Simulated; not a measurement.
**Run report: EuGa₄, single-point calculation**

EuGa₄ (5 atoms in the cell), computed with DFT PBE+U, scalar-relativistic, plane waves, PAW, Ueff = 6 eV on Eu f, spin-polarised.

The structure derives from an entry of the Crystallography Open Database. Figures and captions count atoms from 1; the log counts them from 0 in places.

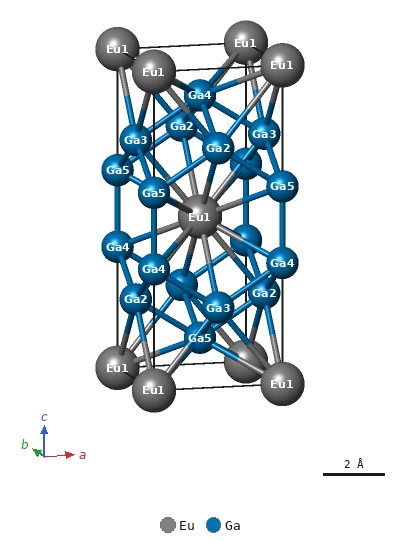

Fig. 1: The structure as given in the input (ball-and-stick view of the cell 2 times as large as that of the calculation, set on its symmetry axes, seen slightly off an axis; atoms are numbered from 1 in the order of the input).

The input:
```yaml
crystal:
  lattice:
    - [-2.21, 2.21, 5.36]
    - [2.21, -2.21, 5.36]
    - [2.21, 2.21, -5.36]
  atoms:
    - { symbol: Eu, position: [0.0, 0.0, 0.0], spin: 7.0 }
    - { symbol: Ga, position: [0.75, 0.25, 0.5] }
    - { symbol: Ga, position: [0.25, 0.75, 0.5] }
    - { symbol: Ga, position: [0.38, 0.38, 0.0] }
    - { symbol: Ga, position: [0.62, 0.62, 0.0] }
basis:
  ecutwfc: 420
  ecutrho_ratio: 4
kpoints:
  mp_grid: { grid: [5, 5, 5] }
hamiltonian:
  xc: pbe
  hubbard: { sites: [{ species: Eu, l: f, u_eff: 6.0 }] }
  pseudopotentials: { kind: paw, frozen_core: stored }
scf:
  occupations: { method: gaussian, width: 0.05 }
output:
  forces: true
  stress: true
  eigenvalues: true
  populations: true
  hubbard: { sites: [{ species: Eu, l: f }] }
magnetization:
  spin_polarized: true
```

Machine: 4 threads of AMD EPYC (Zen 3), 189 GiB of memory available, shared host.

Launch command:
```bash
dft run input.yaml --threads 4 --pin off --max-ram 10240MiB --backend cpu --events-out ev --progress --plain --runs-dir out
```

What the program printed:
```
Eu: projections on atomic orbitals take those of the free atom [Kr 4d10] 4f7 5s2 5p6 5d0 6s2, of charge +0.00 (hamiltonian.pseudopotentials.projection_atoms); the dataset's partial waves leave at most 1.0e-3 of an orbital's norm unspanned inside its sphere
Ga: projections on atomic orbitals take those of the free atom [Ar] 3d10 4s2 4p1, of charge +0.00 (hamiltonian.pseudopotentials.projection_atoms); the dataset's partial waves leave at most 1.1e-6 of an orbital's norm unspanned inside its sphere
Engine: dft, x86_64-unknown-linux-gnu
Pseudopotentials: kind: paw
Pseudopotential: Eu, paw, valence charge 17, recommended cutoff 420 eV (normal), Eu.paw
Pseudopotential: Ga, paw, valence charge 13, recommended cutoff 420 eV (normal), Ga.paw
Functional definition: PBE
  parameter kappa = 0.804
  parameter beta = 0.06672455060314922
  exchange = pbe_x(kappa = kappa, mu = beta*pi^2/3)
  correlation = pbe_c(beta = beta)
Crystal: 5 atoms, lattice volume = 104.715 Å³
Basis set: ecut = 420 eV, 2081 PW (Γ), exchange–correlation on 90×90×90 points (8 copies of the dense FFT grid, shifted against one another)
Bands: 48, of which v1, the nominal top of the filled ones, is band 35 counted from 1 (34 counted from 0)
Symmetry: 16 space group operations
Space group: I4/mmm (ITA 139), of the structure as read, at distance tolerance 4.7e-5 Å
Magnetic group: BNS 139.531 (UNI 1191), of the structure as read, at distance tolerance 4.7e-5 Å
k-points: 18 of 125
Non-local potential: Eu, projectors of the file, l = 0: 3, l = 1: 2, l = 2: 2, l = 3: 3
Non-local potential: Ga, projectors of the file, l = 0: 2, l = 1: 2, l = 2: 3, l = 3: 1
PAW form: soft (Blöchl's): semilocal exchange-correlation on the pseudo side does not see the compensation charge
PAW one-centre angular grid: Eu, 590 points (default); XC on 64 Gauss nodes
PAW one-centre angular grid: Ga, 590 points (default); XC on 64 Gauss nodes
Initial density: superposition of atomic densities (chi_scale 0.1, normalization cell)
Initial wavefunctions: pseudopotential atomic-orbital guess
Functional: x = pbe(κ = 0.804, μ = 0.2195149727645171), c = pbe(β = 0.06672455060314922)
SCF iter   1: F=—  HF=-23898.797128 eV  |F-HF|=—  |Δ(HF+E_count)|=         —  Δρ=3.85e-2 (↑3.85e-2 ↓2.44e-2)  dr2=1.75e0  dr2_m=4.93e-1  M=6.949 μB ∫|m|=7.082 μB  β_m=0.30  ethr=3.10e-3  ⟨swp⟩=6.1  Hψ=6858  notcnv=0  defer=6
preconditioner: auto → Resta (q_TF=auto, 2.545 Å⁻¹)  ε∞=4.6  [insulator: Δε(μ)=0.099 eV  Ē_g=15.572 eV  σ=0.050 eV  W_gap=0.64  n_scr=32 (ndim 8)  ℏωp=29.7 eV  f_vac=0.000  D(μ)=1.33/eV (n_scr^D=2)  ε∞_Penn≈4.6]
spin=Collinear: Resta preconditioning applied to the charge; magnetization (m = ρ↑ − ρ↓) channel mixes plain (no charge-response kernel on spin).
SCF iter   2: F=—  HF=-23899.434219 eV  |F-HF|=—  |Δ(HF+E_count)|=   6.37e-1  Δρ=2.15e-2 (↑2.15e-2 ↓1.67e-2)  dr2=4.88e-1  dr2_m=1.95e-1  M=6.944 μB ∫|m|=7.084 μB  β_m=0.43  ethr=2.54e-3  ⟨swp⟩=3.1  Hψ=3377  notcnv=0
preconditioner: auto → Kerker (q_TF=auto, 2.545 Å⁻¹)  [metal: Δε(μ)=0.034 eV  Ē_g=16.026 eV  σ=0.050 eV  W_gap=0.35  n_scr=32 (ndim 8)  ℏωp=29.7 eV  f_vac=0.000  D(μ)=1.53/eV (n_scr^D=10)]
spin=Collinear: Kerker preconditioning applied to the charge; magnetization (m = ρ↑ − ρ↓) channel mixes plain (no charge-response kernel on spin).
SCF iter   3: F=—  HF=-23900.109107 eV  |F-HF|=—  |Δ(HF+E_count)|=   6.75e-1  Δρ=1.52e-2 (↑1.52e-2 ↓7.62e-3)  dr2=2.76e-1  dr2_m=5.77e-2  M=7.042 μB ∫|m|=7.178 μB  β_m=0.53  ethr=7.08e-4  ⟨swp⟩=3.3  Hψ=4182  notcnv=0
SCF iter   4: F=—  HF=-23900.533241 eV  |F-HF|=—  |Δ(HF+E_count)|=   4.24e-1  Δρ=3.56e-3 (↑3.56e-3 ↓2.08e-3)  dr2=2.53e-2  dr2_m=2.95e-3  M=7.072 μB ∫|m|=7.227 μB  β_m=0.68  ethr=4.00e-4  ⟨swp⟩=3.8  Hψ=4373  notcnv=0
SCF iter   5: F=—  HF=-23900.538817 eV  |F-HF|=—  |Δ(HF+E_count)|=   5.58e-3  Δρ=1.67e-3 (↑1.67e-3 ↓1.16e-3)  dr2=8.06e-3  dr2_m=3.47e-4  M=7.073 μB ∫|m|=7.222 μB  β_m=0.61  ethr=3.67e-5  ⟨swp⟩=3.3  Hψ=3813  notcnv=0
SCF iter   6: F=—  HF=-23900.537541 eV  |F-HF|=—  |Δ(HF+E_count)|=   1.28e-3  Δρ=6.45e-4 (↑6.45e-4 ↓6.29e-4)  dr2=2.29e-3  dr2_m=7.46e-6  M=7.072 μB ∫|m|=7.219 μB  β_m=0.81  ethr=1.17e-5  ⟨swp⟩=2.8  Hψ=3202  notcnv=0
SCF iter   7: F=—  HF=-23900.538311 eV  |F-HF|=—  |Δ(HF+E_count)|=   7.69e-4  Δρ=8.64e-4 (↑8.64e-4 ↓1.52e-4)  dr2=1.01e-3  dr2_m=1.52e-4  M=7.072 μB ∫|m|=7.218 μB  β_m=0.79  ethr=3.32e-6  ⟨swp⟩=2.9  Hψ=3418  notcnv=0
SCF iter   8: F=—  HF=-23900.538168 eV  |F-HF|=—  |Δ(HF+E_count)|=   1.42e-4  Δρ=2.98e-4 (↑2.98e-4 ↓5.91e-5)  dr2=1.73e-4  dr2_m=1.98e-5  M=7.072 μB ∫|m|=7.219 μB  β_m=0.80  ethr=1.46e-6  ⟨swp⟩=2.5  Hψ=3332  notcnv=0
SCF iter   9: F=—  HF=-23900.538186 eV  |F-HF|=—  |Δ(HF+E_count)|=   1.80e-5  Δρ=8.75e-5 (↑8.75e-5 ↓3.08e-5)  dr2=2.23e-5  dr2_m=1.66e-6  M=7.071 μB ∫|m|=7.220 μB  β_m=0.79  ethr=2.50e-7  ⟨swp⟩=2.1  Hψ=3278  notcnv=0
Initial density: handed on by an earlier stage of this run
iter 1 solved again at ethr=3.90e-8 eV; its pass at ethr=1.45e-6 eV (dr2=2.69e-5 eV) is discarded
SCF iter   1: F=—  HF=-23900.538193 eV  |F-HF|=—  |Δ(HF+E_count)|=         —  Δρ=1.41e-4 (↑1.41e-4 ↓3.09e-5)  dr2=3.95e-5  dr2_m=4.61e-6  M=7.071 μB ∫|m|=7.219 μB  ethr=3.90e-8  ⟨swp⟩=2.2  Hψ=12235  notcnv=0
iteration 1: the SCF starts in the orbital order of the open f shells that the search before it chose, by its bands or by converging an SCF in each of two, with that order's moments; no other order was found more than 0.2 meV higher (one found slightly lower counts as degenerate)
preconditioner: auto → Resta (q_TF=auto, 2.545 Å⁻¹)  ε∞=4.2  [insulator: Δε(μ)=0.078 eV  Ē_g=16.499 eV  σ=0.050 eV  W_gap=0.59  n_scr=32 (ndim 8)  ℏωp=29.7 eV  f_vac=0.000  D(μ)=0.71/eV (n_scr^D=0)  ε∞_Penn≈4.2]
spin=Collinear: Resta preconditioning applied to the charge; magnetization (m = ρ↑ − ρ↓) channel mixes plain (no charge-response kernel on spin).
SCF iter   2: F=—  HF=-23900.538254 eV  |F-HF|=—  |Δ(HF+E_count)|=   6.04e-5  Δρ=2.89e-4 (↑2.89e-4 ↓7.77e-5)  dr2=1.95e-4  dr2_m=1.42e-5  M=7.071 μB ∫|m|=7.221 μB  β_m=0.30  ethr=3.90e-8  ⟨swp⟩=2.9  Hψ=3418  notcnv=0
SCF iter   3: F=—  HF=-23900.538198 eV  |F-HF|=—  |Δ(HF+E_count)|=   5.61e-5  Δρ=6.24e-5 (↑6.24e-5 ↓4.09e-5)  dr2=3.42e-5  dr2_m=1.87e-7  M=7.071 μB ∫|m|=7.220 μB  β_m=0.34  ethr=3.90e-8  ⟨swp⟩=2.1  Hψ=3278  notcnv=0
SCF iter   4: F=—  HF=-23900.538190 eV  |F-HF|=—  |Δ(HF+E_count)|=   7.82e-6  Δρ=2.19e-5 (↑2.12e-5 ↓2.19e-5)  dr2=7.00e-6  dr2_m=9.46e-8  M=7.071 μB ∫|m|=7.220 μB  β_m=0.57  ethr=3.90e-8  ⟨swp⟩=1.5  Hψ=1893  notcnv=0
SCF iter   5: F=—  HF=-23900.538187 eV  |F-HF|=—  |Δ(HF+E_count)|=   2.55e-6  Δρ=8.62e-6 (↑8.62e-6 ↓4.27e-6)  dr2=8.56e-8  dr2_m=2.11e-8  M=7.071 μB ∫|m|=7.220 μB  β_m=0.79  ethr=1.45e-10  ⟨swp⟩=5.9  Hψ=8875  notcnv=0
SCF iter   6: F=-23900.538187 eV  HF=-23900.538187 eV  |F-HF|=9.85e-8  |Δ(HF+E_count)|=   7.65e-8  Δρ=3.30e-6 (↑3.30e-6 ↓3.25e-6)  dr2=2.95e-8  dr2_m=6.26e-11  M=7.071 μB ∫|m|=7.220 μB  ethr=1.24e-10  ⟨swp⟩=5.3  Hψ=6370  notcnv=0
SCF 1 converged in 6 iterations: F = -23900.538187 eV  dr2 = 2.95e-8
  greatest PAW one-centre occupation: 1.000 electrons in one spin orbital (limit 2), on the Eu atom at site 0 (counted from 0), in its partial waves of l = 0
SCF converged after 15 iterations (9 of them in the search for the orbital order of the open f shells)
Magnetization: 7.0710 μB (38.0355 up, 30.9645 down)
Absolute magnetization: 7.2184 μB (∫|ρ↑−ρ↓|, with the PAW one-centre terms)
Spin contamination: 0.0253 ħ² per cell (⟨S²⟩ above its minimum at these occupations)
Per-site moments (μB) at R_I (Å): [(6.953228034948822, 1.3941660915579608), (-0.005247236382784141, 1.0777403027747454), (-0.0052472363827843335, 1.0777403027747454), (-0.01467831272980364, 1.0612800000000004), (-0.014678312729803814, 1.0612800000000004)]
Free energy (F): -23900.538187 eV
Harris-Foulkes:  -23900.538187 eV  (|F-HF|=9.85e-8)
Internal energy: -23900.537295 eV  (E = F + TS)
E sigma→0 (E₀):  -23900.537741 eV
Entropy (-TS):   -0.000893 eV (-0.179 meV/atom)
Fermi energy:    10.817658 eV
--- Per-component energies (eV) ---
  E_band       = -113.186185
  E_kinetic    = 813.520713
  E_local      = -9212.072655  (includes V_loc(G=0)·N_el)
  E_nonlocal   = 2170.184032
  E_hartree    = 4214.203942
  E_xc         = -455.467635
  E_vxc        = -437.076091  (∫ρ·V_xc dr)
  E_hubbard    = 0.130336  (on-site DFT+U / exact-exchange correction)
  E_vhub       = -20.669048  (the Hubbard potential's part of the band-sum identity)
  E_paw        = -14337.137464  (= ΣΔE_a)
  E_vpaw       = -1855.474081  (= ΣTr[D̂ρ^β])
  E_aug_tail   = -0.000440  (compensation charges beyond the density's cutoff)
  E_ewald      = -7093.898124
  E_smearing   = -0.000893  (= −TS)
  E_closure    = 0.000000  (closes the sum)
  Σ components = -23900.538187   (vs F -23900.538187, Δ=0.00e0)
--- Forces (eV/Å), atoms counted from 1 ---
  atom   1  Eu     0.00000000     0.00000000     0.00000000
  atom   2  Ga     0.00000000     0.00000000     0.00000000
  atom   3  Ga     0.00000000    -0.00000000     0.00000000
  atom   4  Ga     0.00000000     0.00000000     0.38271448
  atom   5  Ga     0.00000000     0.00000000    -0.38271448
  max |Σ_I F_I| component: 1.11e-16 eV/Å
--- Stress (GPa, compression-positive) ---
        1.136791       0.000000       0.000000
        0.000000       1.136791      -0.000000
        0.000000       0.000000       1.337100
  P = ⅓ Tr σ = 1.2036 GPa (12.036 kbar)
--- Band table (eV; the first three rows and the last of 36) ---
  k-point 0 ↑: bands = ["-29.8999", "-8.8255", "-8.7424", "-8.7424", "-4.2933", "-4.2607", "-4.2471", "-4.2471", "-4.2081", "-4.2048", "-4.1159", "-4.1159", "-4.0951", "-3.9966", "-3.9756", "-3.9301", "-3.9110", "-3.9060", "-3.9060", "-3.9035", "-3.8661", "-3.8587", "-3.8561", "-3.8561", "0.2265", "5.4864", "6.0547", "7.6743", "8.3316", "8.3316", "8.4643", "8.4643", "8.5361", "8.5361", "8.5531", "8.5858", "8.9286", "10.4142", "11.6419", "11.6419", "12.0415", "13.7697", "13.9642", "14.9805", "15.4268", "15.4268", "16.5261", "16.5261"]
  k-point 1 ↑: bands = ["-29.8985", "-8.8187", "-8.7744", "-8.7681", "-4.2907", "-4.2519", "-4.2401", "-4.2307", "-4.2237", "-4.1862", "-4.1859", "-4.1030", "-4.0505", "-4.0138", "-3.9872", "-3.9832", "-3.9283", "-3.9270", "-3.9042", "-3.8974", "-3.8765", "-3.8503", "-3.8061", "-3.8007", "0.8670", "5.1608", "5.6737", "6.1583", "8.2505", "8.4576", "8.5061", "8.5212", "8.5426", "8.5607", "8.5799", "8.6724", "9.2766", "9.3961", "11.8764", "12.7899", "12.9722", "13.5720", "14.0154", "14.9023", "15.2492", "15.5590", "16.0830", "16.7146"]
  k-point 2 ↑: bands = ["-29.8961", "-8.8144", "-8.8101", "-8.8094", "-4.2838", "-4.2725", "-4.2395", "-4.2249", "-4.2230", "-4.2188", "-4.1760", "-4.1547", "-4.1200", "-3.9984", "-3.9671", "-3.9609", "-3.9588", "-3.9230", "-3.8989", "-3.8661", "-3.8483", "-3.8048", "-3.7875", "-3.7802", "2.5648", "4.4750", "4.7195", "4.9714", "7.8951", "8.4146", "8.4859", "8.4963", "8.5055", "8.5517", "8.5794", "8.5927", "8.6685", "8.7025", "12.0509", "12.3611", "13.4439", "14.3516", "15.1824", "15.2892", "16.0635", "16.6839", "16.9879", "17.3340"]
  k-point 17 ↓: bands = ["-26.7569", "-6.5173", "-6.4477", "-6.3967", "-4.2918", "-4.2646", "-4.2130", "-4.1983", "-4.1981", "-4.1967", "-4.1833", "-4.1317", "-4.1055", "-4.0736", "-4.0352", "-3.9656", "-3.9502", "-3.9051", "-3.9014", "-3.8731", "-3.8648", "-3.8324", "-3.8244", "-3.7792", "1.2582", "3.1437", "5.8744", "8.6039", "9.3895", "10.3230", "10.7741", "12.4930", "12.5230", "12.7302", "12.8943", "13.5854", "13.6224", "13.7849", "14.8277", "15.6607", "17.2347", "17.7913", "18.3934", "19.0860", "19.1908", "19.2371", "19.2629", "19.2815"]
Occupation matrices written to [file]
--- Löwdin populations: 5 sites ---
  site symbol       q [e]    m [muB]
     0     Eu     16.6073     7.1285
     1     Ga     13.0207    -0.0006
     2     Ga     13.0207    -0.0006
     3     Ga     13.1457    -0.0284
     4     Ga     13.1457    -0.0284
  spilling = 0.000868 (of n_electrons = 69.000000)
--- Occupation matrices: 1 shell (run DFT+U table (all-electron-ortho-atomic); ε = 2.19e-4) ---
  Eu0 f_4F: site group D4h (4/mmm)
  Eu0 f_4F up     Tr n = 6.9665  λ = 0.993 0.994 0.994 0.996 0.996 0.996 0.997  [xyz 1.00 B1u(1.00) | 2× x(x2-3y2) 0.35 Eu(1.00) | 2× xz2 0.35 Eu(1.00) | z(x2-y2) 1.00 B2u(1.00) | z3 1.00 A2u(1.00)]
  Eu0 f_4F dn     Tr n = 0.0101  λ = 0.001 0.001 0.001 0.002 0.002 0.002 0.002  [2× x(x2-3y2) 0.28 Eu(1.00) | z3 1.00 A2u(1.00) | 3× xyz 0.33 Eu(0.67) | z(x2-y2) 1.00 B2u(1.00)]
  Tr n, λ and their labels are of the run-group-symmetrised matrices; stabiliser: 16 of 32 elements of G0×{1,Θ} (closed), max defect 2.7e-15 at τ = 4.7e-5
```

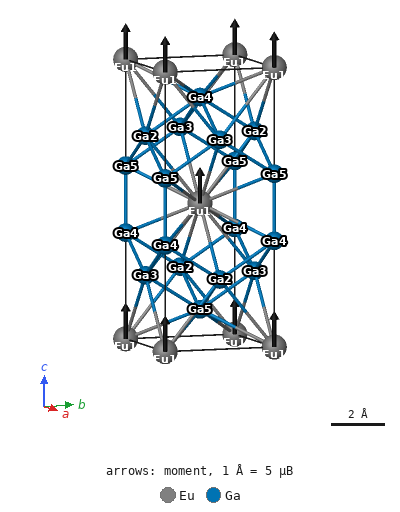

Fig. 2: Magnetic moments of the sites as black arrows (ball-and-stick view of the cell 2 times as large as that of the calculation, set on its symmetry axes, seen slightly off an axis; atoms are numbered from 1 in the order of the input); small moments hardly show. The run is collinear, so the axis drawn is arbitrary. Site moments: Eu1 (6.95 μB). They are counted near the atoms and needn't add up to the moment of the cell.

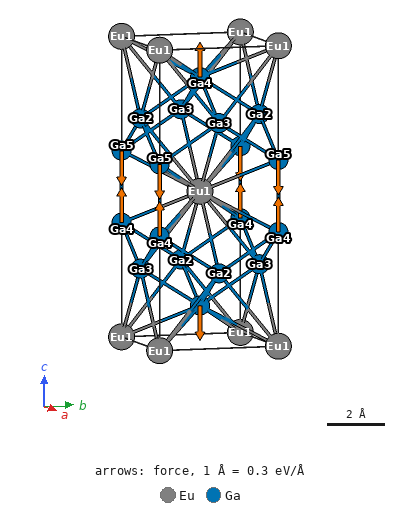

Fig. 3: Forces on the atoms as orange arrows (ball-and-stick view of the cell 2 times as large as that of the calculation, set on its symmetry axes, seen slightly off an axis; atoms are numbered from 1 in the order of the input). The largest act on Ga4, Ga5 (0.38 eV/Å). The geometry is not a stationary point of this energy.

Results in brief:

| quantity | value |
| --- | --- |
| outcome | converged |
| space group (tolerance 0.01 Å) | I4/mmm (139) |
| electrons treated | 69 |
| free energy | −23900.5382 eV |
| Fermi energy | 10.818 eV |
| gap on the k-point mesh | none (metallic) |
| net moment of the cell | 7.07 μB |
| integrated absolute moment | 7.22 μB |
| pressure | 1.20 GPa |
| largest force (length of the vector), held atoms and coordinates included | 0.383 eV/Å |
| wall time | 27 s (CPU time 82 s) |
| peak memory | 0.62 GiB |

Warnings of the run: the state was not tested for a lower one. DFT+U on an f shell has many self-consistent states, and spin–orbit coupling is left out here.
